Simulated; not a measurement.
# GaAs and GaSb side by side

GaAs and GaSb in one structure type (F4̄3m), both from an r²SCAN calculation by the program. They differ in one element alone, As and Sb, which stand in one column of the periodic table. Each panel has its zero at its own valence-band top.

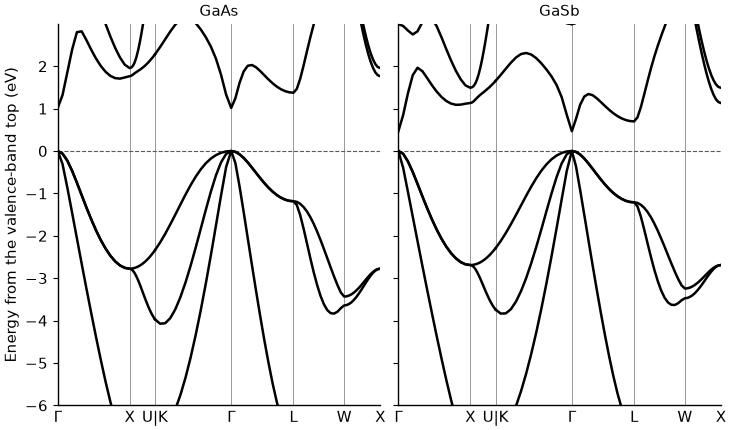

| compound | a (Å) | gap on the path (eV) | kind | valence top | conduction bottom |
| --- | --- | --- | --- | --- | --- |
| GaAs | 5.65 | 1.02 | direct | Γ | Γ |
| GaSb | 6.12 | 0.47 | direct | Γ | Γ |

From GaAs to GaSb the gap falls, from 1.02 to 0.47 eV. Both gaps are direct on this path. Spin–orbit coupling is left out, which matters most for the heaviest of them.

What the underlying runs cost (SCF, bands and DOS, r2SCAN, 2 atoms, k-mesh 12×12×12, cutoff 500 eV), on shared hosts:

| formula | dense mesh | hardware | wall time |
| --- | --- | --- | --- |
| GaAs | 20×20×20 | 2 threads of AMD EPYC 7R43 (Zen 3) | 28 s |
| GaSb | 18×18×18 | 2 threads of AMD EPYC 9R45 (Zen 5) | 11 s |
